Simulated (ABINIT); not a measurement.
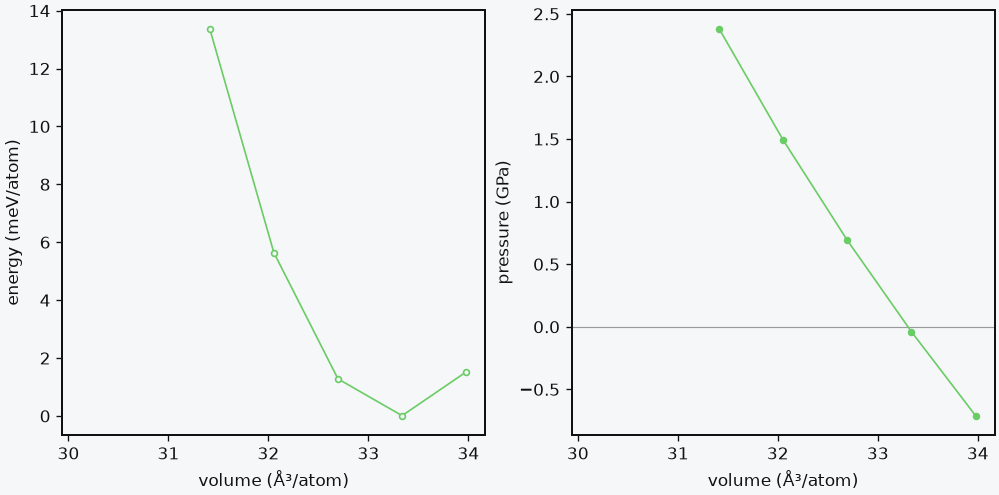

The plot gives the computed energy and pressure against volume for TePb, space group Pm-3m (No. 221).

Cell as given: a = 4.002 Å, b = 4.002 Å, c = 4.002 Å, α = 90.00°, β = 90.00°, γ = 90.00°; 2 atoms.

Method: plane-wave DFT, no spin polarisation; energies at scaled volumes of the given cell, shape and fractions fixed, counted from the fit's minimum, third-order Birch-Murnaghan fit (ABINIT 10.8.3). Level: RPBE.

- k mesh: 7×7×7
- occupations: Fermi–Dirac
- smearing width: 0.05 eV
- potentials: JTH PAW PBE v2.0
- wave cutoff: 598.7 eV
- program settings: ecut fine grid 1197.3 eV

The points at volume 30.13 Å³/atom and 30.77 Å³/atom are left out of the plot. What values does the calculation give there?

```csv
volume (Å³/atom),energy (meV/atom),pressure (GPa)
30.13,40.37,4.42
30.77,24.83,3.35
```

Limits of the calculation: pressures at fixed basis lie under the slope of the energies; spin-orbit coupling left out, heavy elements.

Timing: the RPBE equation of state behind this (2 atoms in its input) took 1.8 min of wall time on one thread of Arm Neoverse V1. The command was `abinit run.abi > log 2>&1`. The host was shared with other jobs, which can slow a run.
